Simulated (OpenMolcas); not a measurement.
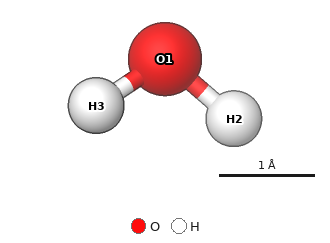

Fig. 1: The input geometry (ball-and-stick view, seen at a tilt; atoms are numbered from 1 in the order of the input). Bond lengths as drawn: H–O 0.96 Å.

## Run report: H₂O, geometry relaxation (part 1 of 4)

The run: geometry relaxation of H₂O. Method and program: B3LYP/6-31G*, RKS (OpenMolcas 26.06).

The geometry comes from this level: PBE0-D4/def2-TZVP.

**What the program printed**
```
--- Start Module: gateway ---

                                              &GATEWAY

                       available to each process: 1.9 GB of memory, 1 thread

 Basis Set     1 Label: O.6-31GS
 Basis set is read from library:.
 basistype.tbl is not found

 Basis Set     2 Label: H.6-31GS
 Basis set is read from library:.
 basistype.tbl is not found

++    Symmetry information:
      ---------------------

                    Character Table for C1

                             E
                    a        1  x, y, xy, Rz, z, xz, Ry, yz, Rx, I
--

++    Basis set information:
      ----------------------

      Basis set label: O.6-31GS.........

      Electronic valence basis set:
      ------------------
      Associated Effective Charge   8.000000 au
      Associated Actual Charge      8.000000 au
      Nuclear Model: Point charge

      Shell  nPrim  nBasis  Cartesian Spherical Contaminant
         s      10       3        X
         p       4       2        X
         d       1       1        X

      Basis set label: H.6-31GS.........

      Electronic valence basis set:
      ------------------
      Associated Effective Charge   1.000000 au
      Associated Actual Charge      1.000000 au
      Nuclear Model: Point charge

      Shell  nPrim  nBasis  Cartesian Spherical Contaminant
         s       4       2        X
--

++    Molecular structure info:
      -------------------------

                    ************************************************
                    **** Cartesian Coordinates / bohr, angstrom ****
                    ************************************************

     Center  Label                x              y              z                     x              y              z
        1      O1              -0.572020       0.378323      -0.265695             -0.302700       0.200200      -0.140600
        2      H2               0.881557       1.036326       0.595831              0.466500       0.548400       0.315300
        3      H3              -0.309537      -1.414649      -0.330135             -0.163800      -0.748600      -0.174700

                    ***************************************
                    *    InterNuclear Distances / bohr    *
                    ***************************************

               1 O1            2 H2            3 H3
    1 O1       0.000000
    2 H2       1.813307        0.000000
    3 H3       1.813229        2.878089        0.000000

                    *******************************************
                    *    InterNuclear Distances / angstrom    *
                    *******************************************

               1 O1            2 H2            3 H3
    1 O1       0.000000
    2 H2       0.959561        0.000000
    3 H3       0.959519        1.523019        0.000000

                    **************************************
                    *    Valence Bond Angles / degree    *
                    **************************************
                          Atom centers                 Phi
                      2 H2       1 O1       3 H3       105.05
                      1 O1       2 H2       3 H3        37.47
                      1 O1       3 H3       2 H2        37.48
--

            Nuclear Potential Energy              9.17130075 au

--- Stop Module: gateway /rc=_RC_ALL_IS_WELL_ ---

>>> EXPORT MOLCAS_MAXITER = 50

--- Start Module: seward ---

                                              &SEWARD

                       available to each process: 1.9 GB of memory, 1 thread

               SEWARD will generate:
                  Multipole Moment integrals up to order  2
                  Kinetic Energy integrals
                  Nuclear Attraction integrals (point charge)
                  One-Electron Hamiltonian integrals
                  Velocity integrals
                  Orbital angular momentum around ( -0.4760   0.3148  -0.2211 )
                  Velocity quadrupole around ( -0.4760   0.3148  -0.2211 )
                  Two-Electron Repulsion integrals

                   Integrals are discarded if absolute value <: 1.00E-14
                   Integral cutoff threshold is set to       <: 1.00E-16

            Nuclear Potential Energy              9.17130075 au

      Basis set specifications :
      Symmetry species         a
      Basis functions           19

--- Stop Module: seward /rc=_RC_ALL_IS_WELL_ ---

--- Start Module: scf ---

                                                &SCF

                       available to each process: 1.9 GB of memory, 1 thread

 ###############################################################################
 ###     Minimized-density-differences option turned off!                    ###
 ###############################################################################
++    Input section:
      --------------

      Header of the integral files:

      Cartesian coordinates in angstrom:
      -----------------------------------------------------
      No.  Label        X            Y            Z
      -----------------------------------------------------
       1   O1        -0.30270000   0.20020000  -0.14060000
       2   H2         0.46650000   0.54840000   0.31530000
       3   H3        -0.16380000  -0.74860000  -0.17470000
      -----------------------------------------------------
      Nuclear repulsion energy =    9.17130075
--

++    Orbital specifications:
      -----------------------

      Symmetry species               1
                                     a
      Frozen orbitals                0
      Occupied orbitals              5
      Secondary orbitals            14
      Deleted orbitals               0
      Total number of orbitals      19
      Number of basis functions     19
--

      Molecular charge                           0.000

      Numerical integration parameters
      --------------------------------
      Radial quadrature type:                         MHL
      Size of radial grid:                            75
      Lebedev angular grid:                           29
      Angular grid pruned with the crowding factor:  3.00E+00
                                 and fading factor:  6.00E+00
      Screening threshold for integral computation:   1.00E-11
      Radial quadrature accuracy:                     1.00E-25
      Maximum batch size:                             128
      AO values are stored on disk
      The same grid will be used for all iterations.

      DFT functional specifications
      -----------------------------
      Using Libxc version: 6.2.2
      Please cite the following reference:
      S. Lehtola, C. Steigemann, M. J.T. Oliveira, and M. A.L. Marques.,  SoftwareX 7, 1–5 (2018) doi:10.1016/j.softx.2017.11.002

      * B3LYP

++    Optimization specifications:
      ----------------------------

      SCF Algorithm: Conventional
      D(i)-D(i-1) density differences are used
      Number of density matrices in core                 5
      Maximum number of NDDO SCF iterations            400
      Maximum number of HF SCF iterations              400
      Threshold for SCF energy change             1.00E-09
      Threshold for density matrix                1.00E-04
      Threshold for Fock matrix                   1.50E-04
      Threshold for linear dependence             1.00E-09
      Threshold at which DIIS is turned on        1.50E-01
      Maximum depth in the DIIS procedure                5
      Maximum depth in the BFGS Hessian update          30
      Threshold at which QNR/C2DIIS is turned on  7.50E-02
      Threshold for Norm(delta) (QNR/C2DIIS)      1.00E-03
      All orbitals punched on: SCFORB
--

      Input vectors read from INPORB
      Orbital file label: *Guess orbitals

++ Convergence information
                                   B3LYP      iterations: Energy and convergence statistics

Iter     Tot. B3LYP      One-elec.       Two-elec.     Energy      Max Dij or  Max Fij      DNorm      TNorm      AccCon     Time
         Energy          Energy          Energy        Change      Delta Norm                                                in Sec.
   1   -76.265859260  -130.405726379    44.968566367   0.00E+00    2.82E-01*   1.37E-01*    3.55E+00   5.42E+01   None         0.
   2   -76.396372000  -130.410722966    44.843050213  -1.31E-01*   7.37E-02*   7.04E-02*    1.09E+00   5.42E+01   EDIIS        0.
   3   -76.403809642  -131.088426136    45.513315742  -7.44E-03*   2.79E-02*   2.18E-02*    2.77E-01   5.46E+01   c2DIIS       0.
   4   -76.407692316  -130.392277773    44.813284705  -3.88E-03*   3.58E-02*   1.94E-02*    1.11E-01   5.42E+01   QNRc2DIIS    0.
   5   -76.406755203  -131.003860066    45.425804111   9.37E-04*   2.06E-02*   2.68E-02*    1.38E-01   5.45E+01   QNRc2DIIS    0.
   6   -76.408769726  -130.652891561    45.072821083  -2.01E-03*   3.93E-04    5.11E-04*    7.95E-02   5.43E+01   QNRc2DIIS    0.
   7   -76.408770426  -130.652114665    45.072043487  -7.00E-07*   1.07E-04    2.65E-05     1.54E-03   5.43E+01   QNRc2DIIS    0.
   8   -76.408770428  -130.651776946    45.071705765  -2.11E-09*   4.64E-05    1.95E-05     9.46E-04   5.43E+01   QNRc2DIIS    0.
   9   -76.408770432  -130.651932291    45.071861107  -3.36E-09*   2.80E-07    1.34E-07     4.14E-04   5.43E+01   QNRc2DIIS    0.
  10   -76.408770432  -130.651932641    45.071861457  -1.42E-13    3.57E-08    2.45E-08     1.42E-06   5.43E+01   QNRc2DIIS    0.

       Convergence after  10 Iterations
--

 *****************************************************************************************************************************
 *                                             SCF/KS-DFT Program, Final results                                             *
 *                                                       Final Results                                                       *
 *****************************************************************************************************************************

::    Total KS-DFT energy                             -76.4087704315
      One-electron energy                            -130.6519326413
      Two-electron energy                              45.0718614575
      Nuclear repulsion energy                          9.1713007523
      Kinetic energy (interpolated)                    75.8485692093
      Virial theorem                                    1.0073857850
      Total spin, S(S+1)                                0.0000000000
      Total spin, S                                     0.0000000000
      Max non-diagonal density matrix element           0.0000000525
      Max non-diagonal Fock matrix element              0.0000000062

      No orbitals printed

++    Molecular charges:
      ------------------

      Mulliken charges per centre
      ---------------------------

                O1      H2      H3
      Total    8.7788  0.6106  0.6106

      N-E     -0.7788  0.3894  0.3894

      Total electronic charge=   10.000000

      Total            charge=   -0.000000
--

++    Molecular properties:
      ---------------------

      Charge (e):
                      =   -0.0000
      Dipole Moment (debye):
      Origin of the operator (angstrom)=   -0.2519    0.1666   -0.1170
                   X=  1.6105E+00               Y= -1.0652E+00               Z=  7.4807E-01           Total=  2.0708E+00
      Quadrupole Moment (debye*angstrom):
      Origin of the operator (angstrom)=   -0.2519    0.1666   -0.1170
                  XX= -5.8473E+00              XY=  4.8817E-01              XZ=  7.7949E-01              YY= -4.6826E+00
                  YZ=  5.5192E-01              ZZ= -6.7004E+00
      In traceless form (debye*angstrom)
                  XX= -1.5582E-01              XY=  7.3226E-01              XZ=  1.1692E+00              YY=  1.5912E+00
                  YZ=  8.2787E-01              ZZ= -1.4354E+00
--

--- Stop Module: scf /rc=_RC_ALL_IS_WELL_ ---

--- Start Module: slapaf ---

                                              &SLAPAF

                       available to each process: 1.9 GB of memory, 1 thread

--- Stop Module: slapaf /rc=_RC_INVOKED_OTHER_MODULE_ ---

--- Start Module: alaska ---

                                              &ALASKA

                       available to each process: 1.9 GB of memory, 1 thread

                     Threshold for contributions to the gradient: 1.000E-07

                    ********************************************
                    * Symmetry Adapted Cartesian Displacements *
                    ********************************************

           Irreducible representation : a
           Basis function(s) of irrep: x, y, xy, Rz, z, xz, Ry, yz, Rx, I

 Basis Label        Type   Center Phase
   1   O1           x         1     1
   2   O1           y         1     1
   3   O1           z         1     1
   4   H2           x         2     1
   5   H2           y         2     1
   6   H2           z         2     1
   7   H3           x         3     1
   8   H3           y         3     1
   9   H3           z         3     1

                     No automatic utilization of translational and rotational invariance of the energy is employed.

 DFT contribution computed for a moving grid.

 Conventional ERI gradients!

 **************************************************
 *              Molecular gradients               *
 **************************************************

  Irreducible representation: a
 ------------------------------------------------------------------------------------------
                              X                       Y                       Z
 ------------------------------------------------------------------------------------------
  O1                1.00700556543218E-02   -6.69946972507440E-03    4.67287696411378E-03
  H2               -7.31627335180907E-03   -1.37282893231183E-03   -4.11315632924292E-03
  H3               -2.75378230251233E-03    8.07229865738535E-03   -5.59720634872113E-04
 ------------------------------------------------------------------------------------------

--- Stop Module: alaska /rc=_RC_ALL_IS_WELL_ ---

--- Start Module: slapaf ---

                                              &SLAPAF

                       available to each process: 1.9 GB of memory, 1 thread

++       Slapaf input parameters:
         ------------------------

 Maximum number of iterations:                50
 Convergence test a la Schlegel.
 Convergence criterion on gradient/para.<=: 3.0E-04
 Convergence criterion on step/parameter<=: 3.0E-04
 Convergence criterion on energy change <=: 0.0E+00
 Parameters for step-restricted optimization
 Maximum step length (initial seed):       3.00E-01

 -RFO activated with parameters:
   Maximum number of data points used in RFO:      5
 Line search is performed

 -Optimization for minimum.
  Optimization method: RS-RFO.

 -Initial Hessian guessed by Hessian Model Function (HMF).
  HMF augmented with weak interactions.

 -Hessian update method: Broyden-Fletcher-Goldfarb-Shanno
  Maximum number of points in Hessian update:  5

 -Relaxation will be done on non-redundant internal coordinates, based on
  force constant weighted redundant internal coordinates.

--

 ******************************************
 * Statistics of the internal coordinates *
 ******************************************
 Translations and Rotations:         0
 Bonds                     :         2
 Angles                    :         1
 Torsions                  :         0
 Out-of-plane angles       :         0

**********************************************************************************************************************
*                                    Energy Statistics for Geometry Optimization                                     *
**********************************************************************************************************************
                       Energy     Grad      Grad              Step                 Estimated   Geom       Hessian
Iter      Energy       Change     Norm      Max    Element    Max     Element     Final Energy Update Update   Index
  1    -76.40877043  0.00000000 0.017706  0.011731 nrc002   0.021276  nrc002      -76.40889095 RS-RFO  None      0

       +----------------------------------+----------------------------------+
       +    Cartesian Displacements       +    Gradient in internals         +
       +  Value      Threshold Converged? +  Value      Threshold Converged? +
 +-----+----------------------------------+----------------------------------+
 + RMS + 8.1016E-03  1.2000E-03     No    + 1.0223E-02  3.0000E-04     No    +
 +-----+----------------------------------+----------------------------------+
 + Max + 1.1213E-02  1.8000E-03     No    + 1.1731E-02  4.5000E-04     No    +
 +-----+----------------------------------+----------------------------------+

 Convergence not reached yet!

*****************************************************************************************************************
*****************************************************************************************************************

++ Geometry section
```

The OpenMolcas run behind this (3 atoms in its input) took 15 s of wall time on one thread of Intel Xeon 6975P-C (Granite Rapids). Launch command: `pymolcas calc.inp > calc.log`. The host was shared with other jobs.
